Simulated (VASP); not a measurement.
# BaTiO3: structure and properties in VASP, part 2 of 7

How well does r2SCAN reproduce what experiment finds for BaTiO3? The cell is relaxed first, and properties follow on it. Left out of this account: 1 further run (core levels: core levels are not valid at this level). The start is a cell from a database of measured crystal structures.

VASP 6.6.1, plane waves and PAW; the level of theory is named at each step.

So far, gap on the k-mesh (eV): step 2 (relaxing cell and atoms (r2SCAN)) 2.37. The relaxed cell has a = 3.987, c = 4.119 Å (conventional setting).

### 3. Second relaxation

Level of this step: r2SCAN; plane waves and PAW (Ba_sv, Ti_sv, O) (VASP).

A relaxation keeps the plane waves of the cell it began with, so it is repeated from the new cell, on a basis made for it.

INCAR reads:

```
SYSTEM = BaTiO3
PREC = Accurate
ENCUT = 520
EDIFF = 1E-06
NELM = 100
ISMEAR = 0
SIGMA = 0.05
LREAL = .FALSE.
ALGO = Normal
METAGGA = R2SCAN
LASPH = .TRUE.
NBANDS = 26
LORBIT = 11
LWAVE = .FALSE.
LCHARG = .FALSE.
KPAR = 4
IBRION = 2
NSW = 60
ISIF = 3
EDIFFG = -0.01
```

POSCAR reads:

```
BaTiO3
1.0
    3.9873869246      0.0000000000      0.0000000000
    0.0000000000      3.9873869246      0.0000000000
    0.0000000000      0.0000000000      4.1187101708
Ba Ti O
1 1 3
Direct
    0.0000000000      0.0000000000      0.0066704939
    0.5000000000      0.5000000000      0.5251820461
    0.5000000000      0.5000000000      0.9706868149
    0.5000000000      0.0000000000      0.4872303225
    0.0000000000      0.5000000000      0.4872303225
```

KPOINTS reads:

```
Automatic mesh
0
Gamma
5 5 5
0 0 0
```

PAW data sets: Ba_sv, Ti_sv and O (PBE family, release 64).

Launch:

```sh
$ mpirun -np 4 vasp_std
```

What it wrote:

```text
[banner, memory and clock lines left out]
running    4 mpi-ranks, on    1 nodes
 distrk:  each k-point on    1 cores,    4 groups
 distr:  one band on    1 cores,    1 groups

 POSCAR found type information on POSCAR BaTiO
 POSCAR found :  3 types and       5 ions
 [... a notice as in an earlier step ...]

 LDA part: xc-table for (None), standard interpolation
 POSCAR, INCAR and KPOINTS ok, starting setup
 FFT: planning ... GRIDC
 FFT: planning ... GRID_SOFT
 FFT: planning ... GRID
 WAVECAR not read
 entering main loop
       N       E                     dE             d eps       ncg     rms          rms(c)
DAV:   1     0.426619632619E+03    0.42662E+03   -0.21526E+04   936   0.170E+03
DAV:   2    -0.492106426366E+02   -0.47583E+03   -0.46026E+03  1124   0.475E+02
DAV:   3    -0.947031501222E+02   -0.45493E+02   -0.45271E+02  1350   0.145E+02
DAV:   4    -0.969633014941E+02   -0.22602E+01   -0.22558E+01  1374   0.278E+01
DAV:   5    -0.970561434286E+02   -0.92842E-01   -0.92817E-01  1342   0.411E+00    0.231E+01
DAV:   6    -0.735575555327E+02    0.23499E+02   -0.44233E+01  1384   0.744E+01    0.662E+00
DAV:   7    -0.742159248976E+02   -0.65837E+00   -0.49816E+00  1216   0.142E+01    0.508E+00
DAV:   8    -0.742348493144E+02   -0.18924E-01   -0.40366E-01  1222   0.532E+00    0.189E+00
DAV:   9    -0.742665133064E+02   -0.31664E-01   -0.12298E-01  1194   0.264E+00    0.654E-01
DAV:  10    -0.742719726747E+02   -0.54594E-02   -0.10197E-01  1044   0.175E+00    0.766E-01
DAV:  11    -0.742650857007E+02    0.68870E-02   -0.46134E-02  1308   0.198E+00    0.212E-01
DAV:  12    -0.742644035206E+02    0.68218E-03   -0.20340E-03  1186   0.409E-01    0.793E-02
DAV:  13    -0.742643951502E+02    0.83704E-05   -0.12970E-04  1328   0.865E-02    0.735E-02
DAV:  14    -0.742643347585E+02    0.60392E-04   -0.33230E-04  1280   0.193E-01    0.187E-02
DAV:  15    -0.742643284830E+02    0.62755E-05   -0.34179E-05  1290   0.490E-02    0.450E-03
DAV:  16    -0.742643283463E+02    0.13674E-06   -0.36030E-06  1196   0.124E-02
   1 F= -.74264328E+02 E0= -.74264328E+02  d E =-.742643E+02
 curvature:   0.00 expect dE= 0.000E+00 dE for cont linesearch  0.000E+00
 trial: gam= 0.00000 g(F)=  0.435E-05 g(S)=  0.176E-04 ort = 0.000E+00 (trialstep = 0.100E+01)
 search vector abs. value=  0.220E-04
 reached required accuracy - stopping structural energy minimisation
```

It took 33 s on 4 MPI ranks of Intel Xeon Platinum 8488C (Sapphire Rapids), shared host; peak memory 0.76 GiB; 2.1 min of CPU time.

From OUTCAR (step 3):

```text
  LATTYP: Found a simple tetragonal cell.
 ALAT       =     3.9873869246
 C/A-ratio  =     1.0329346634

The static configuration has the point symmetry C_4v.

 Found     18 irreducible k-points:

   dimension x,y,z NGX =    30 NGY =   30 NGZ =   32
   dimension x,y,z NGXF=    60 NGYF=   60 NGZF=   64

   ENCUT  =  520.0 eV  38.22 Ry    6.18 a.u.   7.41  7.41  7.66*2*pi/ulx,y,z

   NELECT =      40.0000    total number of electrons

 E-fermi :   3.6868

 k-point     1 :       0.0000    0.0000    0.0000
  band No.  band energies     occupation
    ...
     16       1.9695      2.00000
     17       2.2327      2.00000
     18       2.8267      2.00000
     19       3.0299      2.00000
     20       3.0299      2.00000
     21       5.6975      0.00000
     22       6.1326      0.00000
     23       6.1326      0.00000
     24       7.8044      0.00000
     25       7.9727      0.00000
    ...

 k-point     2 :       0.2000    0.0000    0.0000
  band No.  band energies     occupation
    ...
     16       1.7307      2.00000
     17       2.0412      2.00000
     18       2.3593      2.00000
     19       2.6756      2.00000
     20       2.7797      2.00000
     21       6.1419      0.00000
     22       6.3730      0.00000
     23       6.4294      0.00000
     24       7.9272      0.00000
     25       8.7218      0.00000
    ...

  Total        0.0234378      0.0234378      0.0269394      0.0000000      0.0000000      0.0000000
  in kB        0.5734427      0.5734427      0.6591140      0.0000000      0.0000000      0.0000000
  external PRESSURE =       0.6019998 kB  Pullay stress =       0.0000000 kB

  energy-cutoff  :      520.00
  volume of cell :       65.48
      direct lattice vectors                 reciprocal lattice vectors
     3.987386925  0.000000000  0.000000000     0.250790811  0.000000000  0.000000000
     0.000000000  3.987386925  0.000000000     0.000000000  0.250790811  0.000000000
     0.000000000  0.000000000  4.118710171     0.000000000  0.000000000  0.242794457

 POSITION                                       TOTAL-FORCE (eV/Angst)
 -----------------------------------------------------------------------------------
      0.00000      0.00000      0.02747         0.000000     -0.000000      0.008210
      1.99369      1.99369      2.16307         0.000000     -0.000000     -0.002937
      1.99369      1.99369      3.99798         0.000000      0.000000     -0.003570
      1.99369      0.00000      2.00676         0.000000     -0.000000     -0.000851
      0.00000      1.99369      2.00676         0.000000     -0.000000     -0.000851
 -----------------------------------------------------------------------------------
    total drift:                                0.000000      0.000000      0.013702

  FREE ENERGIE OF THE ION-ELECTRON SYSTEM (eV)
  ---------------------------------------------------
  free  energy   TOTEN  =       -74.2643283463 eV

  energy  without entropy=      -74.2643283463  energy(sigma->0) =      -74.26432835

 total charge
# of ion       s       p       d       tot
------------------------------------------
    1        2.017   5.666   0.293   7.975
    2        2.213   6.267   1.687  10.167
    3        1.573   3.492   0.000   5.065
    4        1.567   3.496   0.000   5.063
    5        1.567   3.496   0.000   5.063
--------------------------------------------------
tot          8.936  22.417   1.980  33.332

[... 4 parts as in an earlier step ...]

[... 6 further parts left out ...]
```

CONTCAR:

```
BaTiO3
   1.00000000000000
     3.9873869246000000    0.0000000000000000    0.0000000000000000
     0.0000000000000000    3.9873869246000000    0.0000000000000000
     0.0000000000000000    0.0000000000000000    4.1187101708000000
  Ba              Ti              O
     1     1     3
Direct
     0.0000000000000000    0.0000000000000000    0.0066704939000033
     0.5000000000000000    0.5000000000000000    0.5251820460999994
     0.5000000000000000    0.5000000000000000    0.9706868148999988
     0.5000000000000000    0.0000000000000000    0.4872303224999968
     0.0000000000000000    0.5000000000000000    0.4872303224999968
```

Little changed from the start: no atom moved by 0.005 Å and no cell edge by 0.1 %.

This step gave:

- free energy (TOTEN): -74.2643 eV
- pressure: 0.06020 GPa
- SCF cycles over all ionic steps: 16
- gap on the k-mesh: 2.370 eV
- least direct gap on the k-mesh: 2.668 eV

It ends with a largest force of 0.008 eV/Å and a pressure of 0.06 GPa. The volume moved by under 0.01 %: the run met its threshold at the first step.

### 4. Density, ELF and potential (r2SCAN)

A single point on the relaxed cell gives a clean self-consistent state, with density, ELF and potential written out.

INCAR, as its differences from that of step 3:

```diff
@@ -14,7 +14,5 @@
 LWAVE = .FALSE.
-LCHARG = .FALSE.
-KPAR = 4
-IBRION = 2
-NSW = 60
-ISIF = 3
-EDIFFG = -0.01
+LCHARG = .TRUE.
+ISIF = 2
+LELF = .TRUE.
+LVHAR = .TRUE.
```

POSCAR is that of step 3.

KPOINTS is that of step 3.

Launch:

```sh
$ mpirun -np 4 vasp_std
```

What it wrote:

```text
[banner, memory and clock lines left out]
running    4 mpi-ranks, on    1 nodes
 distrk:  each k-point on    4 cores,    1 groups
 distr:  one band on    1 cores,    4 groups

 POSCAR found type information on POSCAR BaTiO
 POSCAR found :  3 types and       5 ions
 [... a notice as in an earlier step ...]

 LDA part: xc-table for (None), standard interpolation
|                                                                             |
|           W    W    AA    RRRRR   N    N  II  N    N   GGGG   !!!           |
|           W    W   A  A   R    R  NN   N  II  NN   N  G    G  !!!           |
|           W    W  A    A  R    R  N N  N  II  N N  N  G       !!!           |
|           W WW W  AAAAAA  RRRRR   N  N N  II  N  N N  G  GGG   !            |
|           WW  WW  A    A  R   R   N   NN  II  N   NN  G    G                |
|           W    W  A    A  R    R  N    N  II  N    N   GGGG   !!!           |
|                                                                             |
|     The number of bands has been changed from the values supplied in        |
|     The orbitals not found in the WAVECAR file will be initialized with     |
|     random numbers, which is usually adequate. For correlated               |
|     calculations, however, you should redo the groundstate calculation.     |
|     I found NBANDS = 26. Now, NBANDS = 28.                                  |
|                                                                             |

 POSCAR, INCAR and KPOINTS ok, starting setup
 FFT: planning ... GRIDC
 FFT: planning ... GRID_SOFT
 FFT: planning ... GRID
 WAVECAR not read
 entering main loop
       N       E                     dE             d eps       ncg     rms          rms(c)
DAV:   1     0.403737421421E+03    0.40374E+03   -0.21270E+04  1008   0.158E+03
DAV:   2    -0.495628726819E+02   -0.45330E+03   -0.43236E+03  1156   0.442E+02
DAV:   3    -0.947687254443E+02   -0.45206E+02   -0.44796E+02  1436   0.136E+02
DAV:   4    -0.969844461738E+02   -0.22157E+01   -0.22096E+01  1484   0.255E+01
DAV:   5    -0.970562618223E+02   -0.71816E-01   -0.71806E-01  1380   0.366E+00    0.231E+01
DAV:   6    -0.735612141272E+02    0.23495E+02   -0.37698E+01  1396   0.691E+01    0.646E+00
DAV:   7    -0.742212202249E+02   -0.66001E+00   -0.49593E+00  1224   0.137E+01    0.524E+00
DAV:   8    -0.742333376738E+02   -0.12117E-01   -0.34135E-01  1300   0.481E+00    0.217E+00
DAV:   9    -0.742677794173E+02   -0.34442E-01   -0.13343E-01  1224   0.273E+00    0.655E-01
DAV:  10    -0.742709340753E+02   -0.31547E-02   -0.88197E-02  1188   0.160E+00    0.763E-01
DAV:  11    -0.742650896499E+02    0.58444E-02   -0.12927E-02  1288   0.106E+00    0.273E-01
DAV:  12    -0.742643794318E+02    0.71022E-03   -0.30667E-03  1396   0.496E-01    0.560E-02
DAV:  13    -0.742643418012E+02    0.37631E-04   -0.54102E-04  1152   0.151E-01    0.277E-02
DAV:  14    -0.742643391193E+02    0.26819E-05   -0.19289E-04  1332   0.131E-01    0.370E-02
DAV:  15    -0.742643306231E+02    0.84962E-05   -0.24147E-05  1252   0.451E-02    0.140E-02
DAV:  16    -0.742643283299E+02    0.22932E-05   -0.13119E-05  1372   0.278E-02    0.459E-03
DAV:  17    -0.742643279881E+02    0.34187E-06   -0.12478E-06   680   0.843E-03
   1 F= -.74264328E+02 E0= -.74264328E+02  d E =-.528068E-19
```

It took 26 s on 4 MPI ranks; peak memory 0.54 GiB.

From OUTCAR (step 4):

```text
The static configuration has the point symmetry C_4v.

 Found     18 irreducible k-points:

   k-points           NKPTS =     18   k-points in BZ     NKDIM =     18   number of bands    NBANDS=     28

   NELECT =      40.0000    total number of electrons

 E-fermi :   3.6384

 k-point     1 :       0.0000    0.0000    0.0000
  band No.  band energies     occupation
    ...
     16       1.9701      2.00000
     17       2.2333      2.00000
     18       2.8273      2.00000
     19       3.0305      2.00000
     20       3.0305      2.00000
     21       5.6972      0.00000
     22       6.1324      0.00000
     23       6.1324      0.00000
     24       7.8040      0.00000
     25       7.9724      0.00000
    ...

 k-point     2 :       0.2000    0.0000    0.0000
  band No.  band energies     occupation
    ...
     16       1.7312      2.00000
     17       2.0418      2.00000
     18       2.3598      2.00000
     19       2.6762      2.00000
     20       2.7803      2.00000
     21       6.1417      0.00000
     22       6.3728      0.00000
     23       6.4291      0.00000
     24       7.9269      0.00000
     25       8.7216      0.00000
    ...

  Total        0.0170344      0.0170344      0.0204571      0.0000000      0.0000000      0.0000000
  in kB        0.4167729      0.4167729      0.5005138      0.0000000      0.0000000      0.0000000
  external PRESSURE =       0.4446865 kB  Pullay stress =       0.0000000 kB

 POSITION                                       TOTAL-FORCE (eV/Angst)
 -----------------------------------------------------------------------------------
      0.00000      0.00000      0.02747         0.000000      0.000000      0.008190
      1.99369      1.99369      2.16307        -0.000000     -0.000000     -0.002215
      1.99369      1.99369      3.99798        -0.000000      0.000000     -0.004284
      1.99369      0.00000      2.00676        -0.000000      0.000000     -0.000846
      0.00000      1.99369      2.00676        -0.000000      0.000000     -0.000846
 -----------------------------------------------------------------------------------
    total drift:                                0.000000      0.000000      0.012985

  FREE ENERGIE OF THE ION-ELECTRON SYSTEM (eV)
  ---------------------------------------------------
  free  energy   TOTEN  =       -74.2643279881 eV

  energy  without entropy=      -74.2643279881  energy(sigma->0) =      -74.26432799

[... 8 parts as in an earlier step ...]

[... 5 further parts left out ...]
```

This step gave:

| Property | Result |
| --- | --- |
| SCF cycles | 17 |
| bands | 28 |
| Fermi energy | 3.638 eV |
| pressure | 0.04447 GPa |
| gap on the k-mesh | 2.369 eV |
| least direct gap on the k-mesh | 2.667 eV |

Valence electrons inside each PAW sphere by angular momentum. Sphere charges, by row:

```
atom  s (e)  p (e)  d (e)  tot (e)
 Ba1  2.017  5.666  0.293    7.975
 Ti2  2.213  6.267  1.687    10.17
  O3  1.573  3.492      0    5.065
  O4  1.567  3.496      0    5.063
  O5  1.567  3.496      0    5.063
```

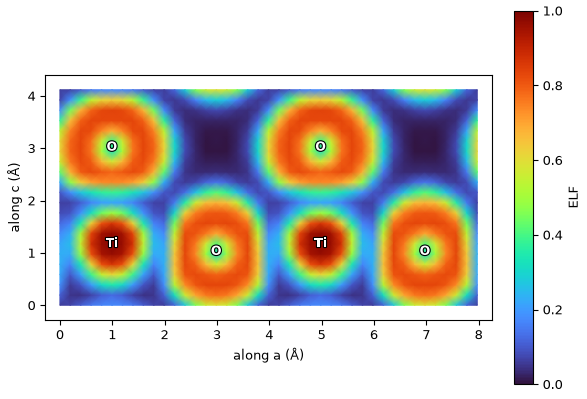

ELF in the ac plane at fractional y = 0.500, with atoms of Ti and O within 0.2 Å of it. It is the smooth field of the valence electrons, not physical close to the nuclei. The map starts off the cell's origin, so that atoms lie inside it.

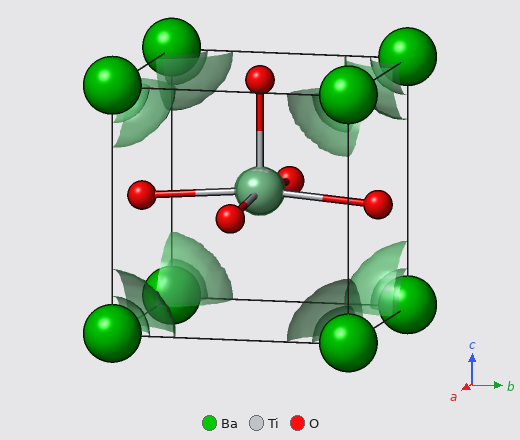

Surface of ELF = 0.85.

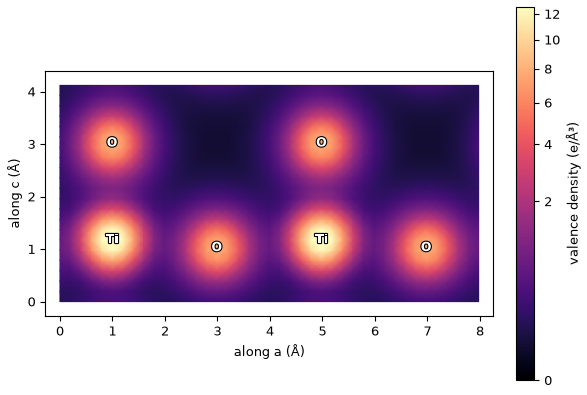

Valence density in the ac plane at fractional y = 0.500, with atoms of Ti and O within 0.2 Å of it. It is the smooth field of the valence electrons, not physical close to the nuclei. The map starts off the cell's origin, so that atoms lie inside it. The colour scale is stretched toward low values.

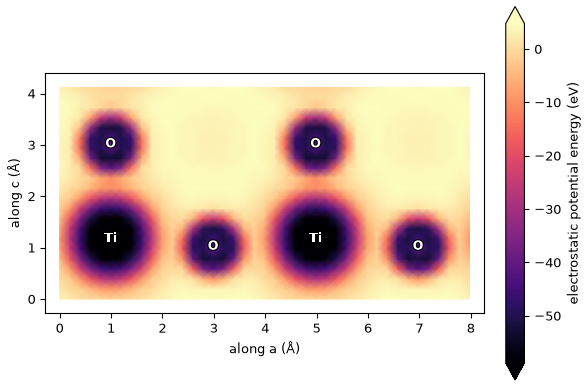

Electrostatic potential energy in the ac plane at fractional y = 0.500, with atoms of Ti and O within 0.2 Å of it. With pseudopotentials it is smooth inside the atoms' cores, unlike the true potential. The map starts off the cell's origin, so that atoms lie inside it.

In this run the pressure is 0.04 GPa, small enough to go on.

(Part 2 of 7 ends here.)

[Lines on the potential files, build, host, timing and source positions are cut from VASP's logs without a mark.]

[Logs are printed without paths, hosts, clocks, repeated set-up lines and the standing remarks that a program may print on its own settings, such as how far it seeks lower states.]

[Hosts, paths, dates, database ids (printed as entryN), source tags and the programs' standing remarks are cut or masked in the printed files.]

[A measured line is paired with the nearest computed mode of its activity, which favours agreement.]

[In band tables of VASP the shares of atoms and orbitals are scaled to a sum of 1 inside the atoms' spheres.]
